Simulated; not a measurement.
# Single-point calculation of PdTe

- system: PdTe (4 atoms in the cell)
- method: DFT r2SCAN, scalar-relativistic, plane waves, PAW, no spin polarisation

The structure derives from an entry of the Crystallography Open Database.

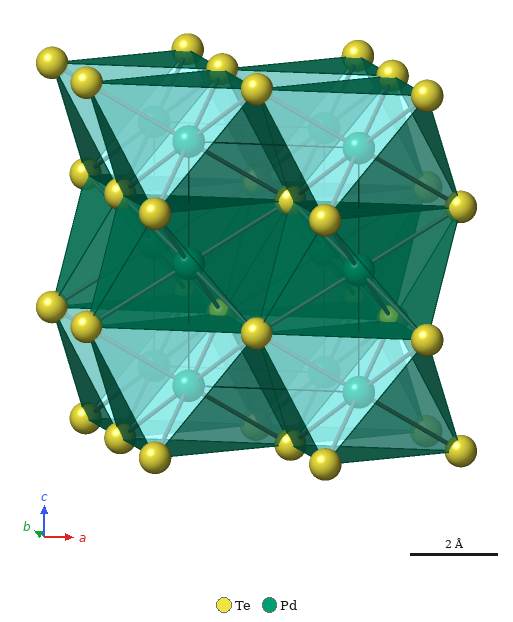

Figure 1. The structure (polyhedral view of the cell of the calculation, seen slightly off an axis; polyhedra are completed across the faces of the cell). An atom can appear more than once, as a periodic image.

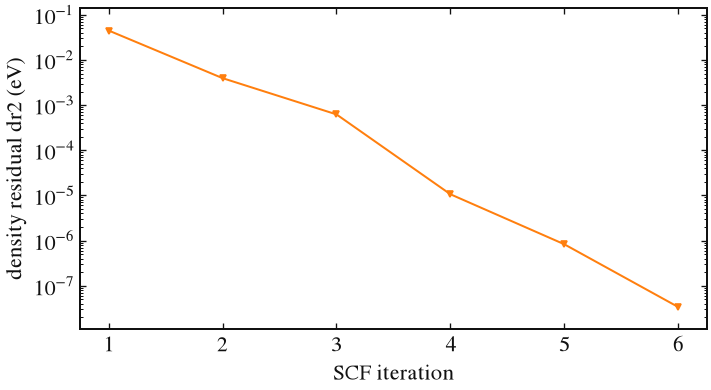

Figure 2. Convergence of the self-consistent field: density residual dr2 against the SCF iteration. The residual falls at every step.

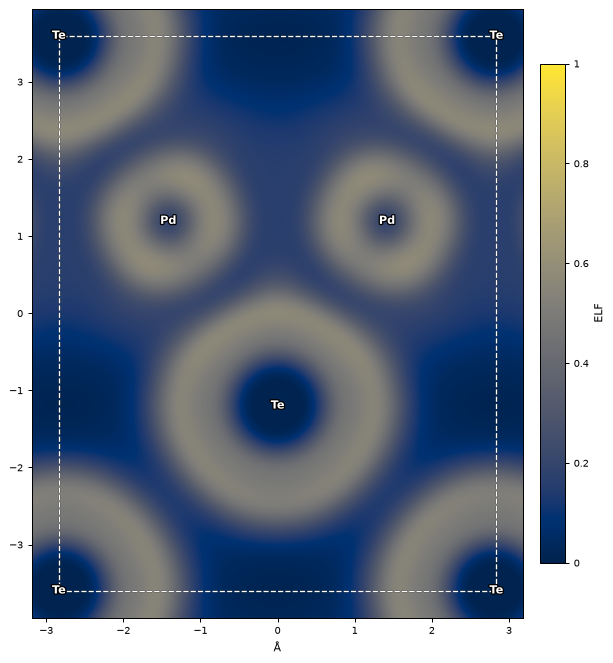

Figure 3. Electron localisation function on the (110) plane of the conventional cell. Te–Pd (2.79 Å): the ELF peaks at about 0.55 in the valence shell of Te, 1.1 Å from its nucleus, and drops to about 0.20 between the two atoms. The strong features right at Pd lie inside the PAW spheres (semicore, d or f shells) and say nothing about bonding. The fields are those of the smooth PAW valence density.

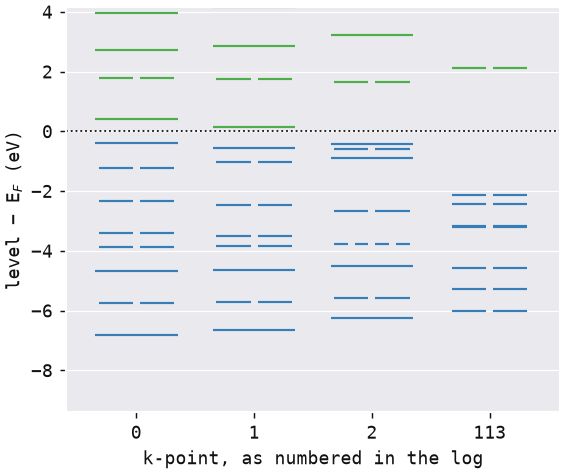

Figure 4. Kohn–Sham levels near the Fermi level (dotted) at the few k-points that the log prints; levels within 0.02 eV of each other stand side by side. The system is metallic on the full mesh.

The input and output of the run follow.

### Input
```yaml
crystal:
  lattice:
    - [4.1520982337, 0.0, 0.0]
    - [-2.0760491169, 3.5958225494, 0.0]
    - [0.0, 0.0, 5.6719]
  atoms:
    - { symbol: Te, position: [0.3333333333, 0.6666666667, 0.25] }
    - { symbol: Te, position: [0.6666666667, 0.3333333333, 0.75] }
    - { symbol: Pd, position: [0.0, 0.0, 0.0] }
    - { symbol: Pd, position: [0.0, 0.0, 0.5] }
basis:
  ecutwfc: 500
kpoints:
  mp_grid: { grid: [12, 12, 10] }
hamiltonian:
  xc: r2scan
scf:
  occupations: { method: gaussian, width: 0.15 }
output:
  forces: true
  stress: true
  eigenvalues: true
  write_density: true
  write_potential: true
  elf: true
  volumetric_format: npy
```

Run as:
```bash
dft run input.yaml --threads 1 --pin off --max-ram 2560MiB --backend cpu --events-out ev --progress --plain --runs-dir out
```

### The program's output
```
Engine: dft, aarch64-unknown-linux-gnu
Pseudopotentials: kind: paw
Pseudopotential: Te, paw, valence charge 16, recommended cutoff 500 eV (meta_gga), Te.paw
Pseudopotential: Pd, paw, valence charge 18, recommended cutoff 500 eV (meta_gga), Pd.paw
Functional definition: r2SCAN
  parameter k0 = 0.174
  parameter k1 = 0.065
  parameter a1 = 4.9479
  exchange = r2scan_x(k0 = k0, k1 = k1, a1 = a1)
  correlation = r2scan_c
Crystal: 4 atoms, lattice volume = 84.683 Å³
Basis set: ecut = 500 eV, 2151 PW (Γ), exchange–correlation on 128×128×180 points (64 copies of the dense FFT grid, shifted against one another)
Bands: 41, of which v1, the nominal top of the filled ones, is band 34 counted from 1 (33 counted from 0)
Symmetry: 24 space group operations
Space group: P63/mmc (ITA 194), of the structure as read, at distance tolerance 4.4e-5 Å
k-points: 114 of 1440
Non-local potential: Te, projectors of the file, l = 0: 2, l = 1: 2, l = 2: 2, l = 3: 2
Non-local potential: Pd, projectors of the file, l = 0: 2, l = 1: 2, l = 2: 2, l = 3: 1
PAW form: soft (Blöchl's): semilocal exchange-correlation on the pseudo side does not see the compensation charge
PAW frozen core: Te, regenerated for the run's functional (the file was generated under x = pbe(κ = 0.804, μ = 0.2195149727645171), c = pbe(β = 0.06672455060314922))
PAW frozen core: Pd, regenerated for the run's functional (the file was generated under x = pbe(κ = 0.804, μ = 0.2195149727645171), c = pbe(β = 0.06672455060314922))
PAW one-centre angular grid: Te, 590 points (default); XC on 160 Gauss nodes
PAW one-centre angular grid: Pd, 590 points (default); XC on 160 Gauss nodes
Initial density: superposition of atomic densities (neutral atoms: chi_scale 0, normalization atom), corrected by the library's trained network
Initial wavefunctions: pseudopotential atomic-orbital guess
Functional: x = r2scan, c = r2scan; τ floored in thin density (d = 2e-4 eV/Å³)
SCF iter   1: F=—  HF=-27962.515172 eV  |F-HF|=—  |Δ(HF+E_count)|=         —  Δρ=9.20e-3  dr2=4.48e-2  dr2_τ=1.82e-2  ethr=1.77e-3  ⟨swp⟩=7.1  Hψ=19116  notcnv=0  defer=6
preconditioner: auto → LDOS  [metal: Δε(μ)=0.002 eV  Ē_g=9.214 eV  σ=0.150 eV  W_gap=0.01  n_scr=22 (ndim 8)  ℏωp=22.8 eV  f_vac=0.022  D(μ)=2.00/eV (n_scr^D=8)  β→1.0]
SCF iter   2: F=—  HF=-27962.543425 eV  |F-HF|=—  |Δ(HF+E_count)|=   2.83e-2  Δρ=2.43e-3  dr2=3.95e-3  dr2_τ=1.01e-3  ethr=6.58e-5  ⟨swp⟩=2.0  Hψ=7418  notcnv=0  defer=7
SCF iter   3: F=—  HF=-27962.543678 eV  |F-HF|=—  |Δ(HF+E_count)|=   2.53e-4  Δρ=9.08e-4  dr2=6.22e-4  dr2_τ=7.85e-5  ethr=5.81e-6  ⟨swp⟩=2.0  Hψ=8137  notcnv=0  defer=7
SCF iter   4: F=—  HF=-27962.543555 eV  |F-HF|=—  |Δ(HF+E_count)|=   1.24e-4  Δρ=1.08e-4  dr2=1.06e-5  dr2_τ=1.19e-6  ethr=9.14e-7  ⟨swp⟩=2.0  Hψ=5891  notcnv=0  defer=7
SCF iter   5: F=—  HF=-27962.543564 eV  |F-HF|=—  |Δ(HF+E_count)|=   9.49e-6  Δρ=3.08e-5  dr2=8.27e-7  dr2_τ=1.39e-8  ethr=1.56e-8  ⟨swp⟩=2.0  Hψ=7453  notcnv=0  defer=7
SCF iter   6: F=-27962.543564 eV  HF=-27962.543564 eV  |F-HF|=1.27e-8  |Δ(HF+E_count)|=   1.07e-7  Δρ=6.20e-6  dr2=3.37e-8  dr2_τ=8.97e-10  ethr=1.47e-10  ⟨swp⟩=14.6  Hψ=36338  notcnv=0
SCF 1 converged in 6 iterations: F = -27962.543564 eV  dr2 = 3.37e-8
  greatest PAW one-centre occupation: 1.003 electrons in one spin orbital (limit 2), on the Pd atom at site 3 (counted from 0), in its partial waves of l = 0
SCF converged after 6 iterations
Free energy (F): -27962.543564 eV
Harris-Foulkes:  -27962.543564 eV  (|F-HF|=1.27e-8)
Internal energy: -27962.521211 eV  (E = F + TS)
E sigma→0 (E₀):  -27962.532387 eV
Entropy (-TS):   -0.022353 eV (-5.588 meV/atom)
Fermi energy:    14.881769 eV
--- Per-component energies (eV) ---
  E_band       = -880.151161
  E_kinetic    = 1395.536907
  E_local      = -6534.912091  (includes V_loc(G=0)·N_el)
  E_nonlocal   = -183.654685
  E_hartree    = 3283.390827
  E_xc         = -552.167219
  E_vxc        = -690.739909  (∫ρ·V_xc dr)
  E_paw        = -16919.251888  (= ΣΔE_a)
  E_vpaw       = -1481.339724  (= ΣTr[D̂ρ^β])
  E_aug_tail   = 0.000136  (compensation charges beyond the density's cutoff)
  E_vtau       = 48.181929  (kinetic-family band-sum trace: ∫τ·v_τ [+ j·A + Jᵃ·Aᵃ] dr)
  E_ewald      = -8451.128736
  E_core_change = -0.334462  (= ΣΔE_core)
  E_smearing   = -0.022353  (= −TS)
  E_closure    = -0.000000  (closes the sum)
  Σ components = -27962.543564   (vs F -27962.543564, Δ=0.00e0)
--- Forces (eV/Å), atoms counted from 1 ---
  atom   1  Te    -0.00000000    -0.00000000     0.00000000
  atom   2  Te     0.00000000     0.00000000     0.00000000
  atom   3  Pd     0.00000000    -0.00000000     0.00000000
  atom   4  Pd     0.00000000    -0.00000000     0.00000000
  max |Σ_I F_I| component: 5.78e-19 eV/Å
--- Stress (GPa, compression-positive) ---
        2.887571       0.000000       0.000000
        0.000000       2.887571       0.000000
        0.000000       0.000000       3.133415
  P = ⅓ Tr σ = 2.9695 GPa (29.695 kbar)
--- Band table (eV; the first three rows and the last of 114) ---
  k-point 0: bands = ["-72.2329", "-72.2199", "-37.2165", "-37.1750", "-37.1750", "-37.1584", "-37.1584", "-37.0477", "-23.6344", "-23.6344", "-23.6261", "-23.6261", "-23.6252", "-23.6249", "-23.6239", "-23.6239", "-23.6215", "-23.6215", "0.8545", "3.3670", "8.0596", "9.1428", "9.1428", "10.2056", "11.0053", "11.0053", "11.4782", "11.4782", "12.5357", "12.5357", "13.6532", "13.6532", "14.4732", "15.2888", "16.6780", "16.6780", "17.6124", "18.8318", "20.4504", "20.4504", "23.4590"]
  k-point 1: bands = ["-72.2326", "-72.2202", "-37.2124", "-37.1746", "-37.1746", "-37.1588", "-37.1588", "-37.0518", "-23.6342", "-23.6342", "-23.6262", "-23.6262", "-23.6252", "-23.6249", "-23.6239", "-23.6239", "-23.6217", "-23.6217", "0.8952", "3.2574", "8.2181", "9.1796", "9.1796", "10.2495", "11.0314", "11.0314", "11.3752", "11.3752", "12.4218", "12.4218", "13.8530", "13.8530", "14.3360", "15.0410", "16.6427", "16.6427", "17.7501", "19.0390", "20.4676", "20.4676", "23.1762"]
  k-point 2: bands = ["-72.2317", "-72.2211", "-37.2004", "-37.1734", "-37.1734", "-37.1600", "-37.1600", "-37.0639", "-23.6334", "-23.6334", "-23.6265", "-23.6265", "-23.6252", "-23.6249", "-23.6238", "-23.6238", "-23.6221", "-23.6221", "1.0164", "2.9718", "8.6447", "9.2891", "9.2891", "10.3692", "11.1023", "11.1023", "11.1081", "11.1081", "12.2140", "12.2140", "13.9894", "14.2843", "14.2843", "14.4537", "16.5340", "16.5340", "18.1138", "19.4957", "20.5253", "20.5253", "22.6095"]
  k-point 113: bands = ["-72.2263", "-72.2263", "-37.1684", "-37.1684", "-37.1679", "-37.1679", "-37.1323", "-37.1323", "-23.6308", "-23.6308", "-23.6287", "-23.6287", "-23.6237", "-23.6237", "-23.6232", "-23.6232", "-23.6208", "-23.6208", "2.6905", "2.6905", "8.8787", "8.8787", "9.6032", "9.6032", "10.2896", "10.2896", "11.6812", "11.6812", "11.7045", "11.7045", "12.4557", "12.4557", "12.7394", "12.7394", "16.9986", "16.9986", "20.6758", "20.6758", "20.8592", "20.8592", "23.4371"]
```

### Results in brief

| quantity | value |
| --- | --- |
| outcome | converged |
| space group (tolerance 0.01 Å) | P6₃/mmc (194) |
| electrons treated | 68 |
| free energy | −27962.5436 eV |
| Fermi energy | 14.882 eV |
| gap on the k-point mesh | none (metallic) |
| pressure | 2.97 GPa |
| largest force (length of the vector) | under 0.001 eV/Å |
| hardware | 1 thread of Arm Neoverse V1, 24 GiB of memory available, shared host |
| wall time | 72 s |
| peak memory | 0.77 GiB |
